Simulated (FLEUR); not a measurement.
**C: 5 runs along one coordinate**

System: C (P6₃/mmc, 4 atoms in the cell).
Method: Kohn-Sham DFT of a periodic cell, WC, all-electron, no spin polarisation (FLEUR MaX-R8.1 (patched build s14)).

The 5 runs differ only in the geometry, by an even scaling of the cell at fixed fractional positions. The structure derives from an entry of the Crystallography Open Database.

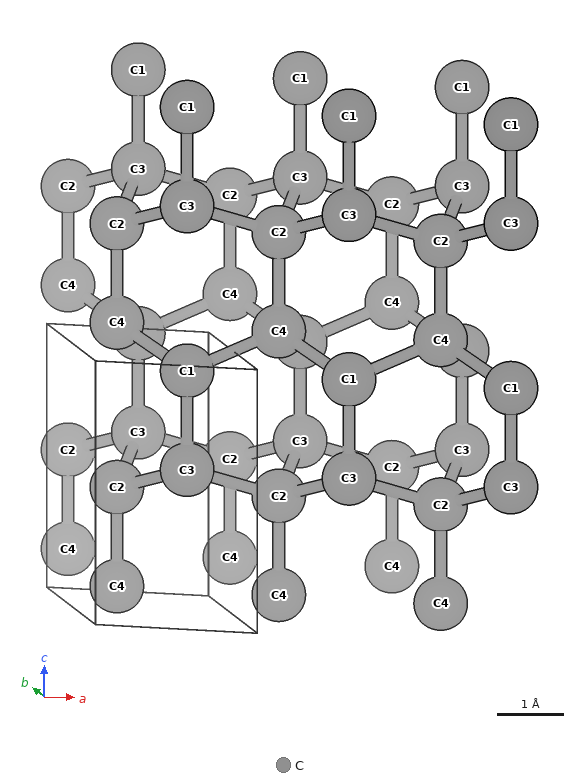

Figure 1. The structure of run 3 (ball-and-stick view of the cell of the calculation, repeated 3 × 2 × 2, seen slightly off an axis; atoms are numbered from 1 in the order of the input).

**Input of run 3**
```
<?xml version="1.0" encoding="UTF-8" standalone="no"?>
<fleurInput fleurInputVersion="0.39">
   <comment>
      C                                                                                                   
   </comment>
   <calculationSetup>
      <cutoffs Kmax="5.34" Gmax="16.6" GmaxXC="16.6" numbands="0"/>
      <scfLoop itmax="60" minDistance="0.00001" maxIterBroyd="15" imix="Anderson" alpha="0.05" precondParam="0.0" spinf="2.0"/>
      <coreElectrons ctail="T" frcor="F" kcrel="0" coretail_lmax="0"/>
      <xcFunctional name="wc" relativisticCorrections="F"/>
      <magnetism jspins="1"/>
      <soc l_soc="F" theta="0.0" phi="0.0" spav="F"/>
      <expertModes spex="0" secvar="F"/>
      <geometryOptimization l_f="F" forcealpha="1.0" forcemix="BFGS" epsdisp="0.00001" epsforce="0.00001"/>
      <ldaU l_linMix="F" mixParam="0.05" spinf="1.0"/>
   </calculationSetup>
   <cell>
      <bzIntegration valenceElectrons="16.0" mode="hist" fermiSmearingEnergy="0.00183747">
         <kPointListSelection listName="default-1"/>
         <!-- k-points included here -->
         <xi:include xmlns:xi="http://www.w3.org/2001/XInclude" href="kpts.xml"> </xi:include>
      </bzIntegration>
      <!-- symmetry operations included here -->
      <xi:include xmlns:xi="http://www.w3.org/2001/XInclude" href="sym.xml"> </xi:include>
      <bulkLattice scale="1.0000000000">
         <bravaisMatrix>
            <row-1>    4.7660782588536597     0.0000000000000000     0.0000000000000000</row-1>
            <row-2>   -2.3830391294268298     4.1275448486208255     0.0000000000000000</row-2>
            <row-3>    0.0000000000000000     0.0000000000000000     7.7830260167775593</row-3>
         </bravaisMatrix>
      </bulkLattice>
   </cell>
   <atomSpecies>
      <species name="Carbon (C)" element="C" atomicNumber="6">
         <mtSphere radius="1.31" gridPoints="447" logIncrement="0.023"/>
         <atomicCutoffs lmax="8" lnonsphr="6"/>
         <electronConfig flipSpins="F">
            <coreConfig>(1s1/2)</coreConfig>
            <valenceConfig>(2s1/2) (2p1/2) (2p3/2)</valenceConfig>
            <stateOccupation state="(2p1/2)" spinUp="0.333333" spinDown="0.333333"/>
            <stateOccupation state="(2p3/2)" spinUp="0.666667" spinDown="0.666667"/>
         </electronConfig>
         <energyParameters s="2" p="2" d="3" f="4"/>
         <lo type="SCLO" l="0" n="2" eDeriv="2"/>
         <lo type="SCLO" l="1" n="2" eDeriv="2"/>
         <lo type="SCLO" l="2" n="3" eDeriv="2"/>
      </species>
   </atomSpecies>
   <atomGroups>
      <atomGroup species="Carbon (C)">
         <relPos label="                   1">-1.000/3.000 1.000/3.000 -1.000/16.000</relPos>
         <relPos label="                   2">1.000/3.000 -1.000/3.000 7.000/16.000</relPos>
         <relPos label="                   3">-1.000/3.000 1.000/3.000 -7.000/16.000</relPos>
         <relPos label="                   4">1.000/3.000 -1.000/3.000 1.000/16.000</relPos>
         <force calculate="T" relaxXYZ="TTT"/>
      </atomGroup>
   </atomGroups>
   <output dos="F" band="F" slice="F">
      <checks vchk="F" cdinf="F"/>
      <bandDOS minEnergy="-.5*Htr" maxEnergy="0.5*Htr" sigma="0.015" storeEVData="T"/>
      <vacuumDOS vacdos="F" integ="F" star="F" nstars="0" locx1="0.0" locy1="0.0" locx2="0.0" locy2="0.0" nstm="0" tworkf="0.0"/>
      <unfoldingBand unfoldBand="F" supercellX="1" supercellY="1" supercellZ="1"/>
      <plotting iplot="0" polar="F">
         <plot TwoD="T" vec1="  1.0  0.0  0.0" vec2="  0.0  1.0  0.0" vec3="  0.0  0.0  1.0" zero="  0.0  0.0  0.0" file="plot"/>
      </plotting>
      <chargeDensitySlicing numkpt="0" minEigenval="0.0" maxEigenval="0.0" nnne="0" pallst="F"/>
      <specialOutput eonly="F"/>
      <magneticCircularDichroism mcd="F" energyLo="-10.0" energyUp="0.0"/>
   </output>
  <!-- We include the file relax.xml here to enable relaxations (see documentation) -->
  <xi:include xmlns:xi="http://www.w3.org/2001/XInclude" href="relax.xml"> <xi:fallback/> </xi:include>
</fleurInput>
```

Command:
```bash
inpgen -f crystal.txt -profile fastHighL; fleur
```

Run 4 has the same physical settings and fractional positions; its lattice vectors (Å) are:
```
   2.555289    0.000000    0.000000
  -1.277645    2.212945    0.000000
   0.000000    0.000000    4.172798
```

**Results, with one run withheld**

```tsv
run	volume per atom (Å³)	free energy per atom, from the lowest run given (meV)	gap on the mesh (eV)
1	5.332	23.97	3.01
2	5.445	8.72	3.08
3	5.672	0.00	3.21
4	5.899	?	?
5	6.012	32.29	3.38
```

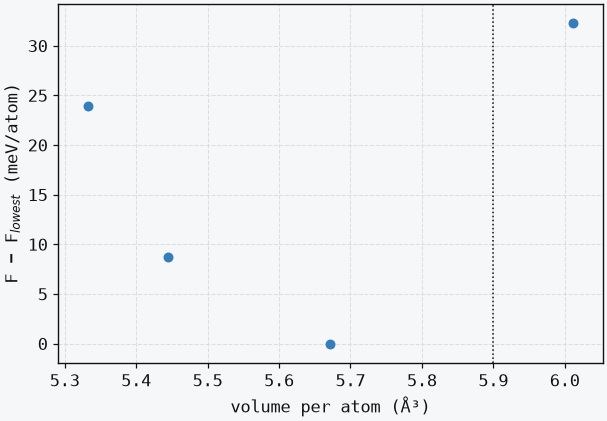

Figure 2. Free energy per atom of the runs given; the dotted line marks run 4.

Estimate the energy of run 4 from the others.

A quadratic polynomial in V^(−2/3) (the Birch–Murnaghan form), fitted to the 4 runs given, misses them by at most 0.04 meV per atom. With x = V^(−2/3) − 0.31690 Å⁻², it reads F = −0.25336 + 333.09 x + 1.7889e+05 x² (meV per atom). At run 4 it gives 16.31 meV per atom, and the run itself gives 16.24. The fit has its minimum at 5.630 Å³ per atom, where V d²F/dV² gives 452 GPa. Cell shape and fractional positions are held, so this is the stiffness under even scaling; the relaxed bulk modulus wasn't computed. The gap on the mesh goes, without turning, from 3.01 eV in run 1 to 3.38 eV in run 5; run 4 has 3.33 eV. These are gaps of this functional on this mesh, which can miss the band edges; they aren't the measured gap.

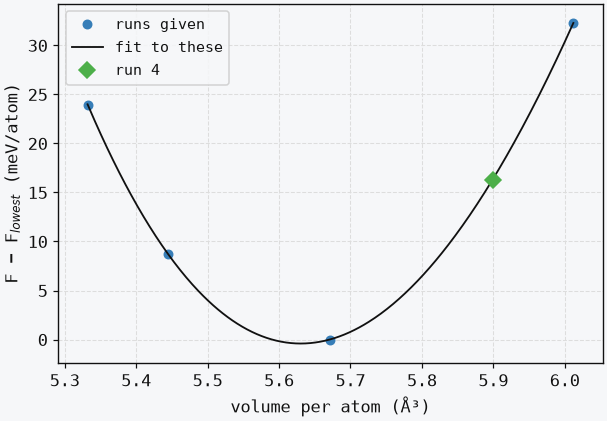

Figure 3. The fit and the withheld run.

**Output (run 4)**
```
Welcome to FLEUR        (www.flapw.de)
      MaX-Release 8.1          (www.max-centre.eu)

 ========== k-point set info ==========
 Selected k-point list: default-1
 k-point list type: mesh
 12 x 12 x 7
 Number of k points: 76

 ------------Calculation Setup---------------------------
 Number of OMP-threads    :            1
 Number of basis functions:          488
 Approximate size of matrices (H+S) per k-point:         0.004 GB
 --------------------------------------------------------

 Iteration:     1   Distance:      24.00234335 me/bohr^3

 Iteration:     2   Distance:      22.62147342 me/bohr^3

 Iteration:     3   Distance:       3.61198935 me/bohr^3

 Iteration:     4   Distance:       1.03091697 me/bohr^3

 Iteration:     5   Distance:       0.25916666 me/bohr^3

 Iteration:     6   Distance:       0.01716965 me/bohr^3

 Iteration:     7   Distance:       0.01226015 me/bohr^3

 Iteration:     8   Distance:       0.00062748 me/bohr^3

 Iteration:     9   Distance:       0.00045719 me/bohr^3

 Iteration:    10   Distance:       0.00005988 me/bohr^3

 Iteration:    11   Distance:       0.00001021 me/bohr^3

 Iteration:    12   Distance:       0.00000302 me/bohr^3

 ********************************************************************
 Run finished successfully
 Stop message:
   all done
 ********************************************************************
```

Timing: 5 timed runs behind this (WC equation of state; inputs of 4 atoms) needed 42 to 47 s of wall time each (median 43 s), on one thread of Intel Xeon Platinum 8375C (Ice Lake). The hosts were shared, so the times are rough.
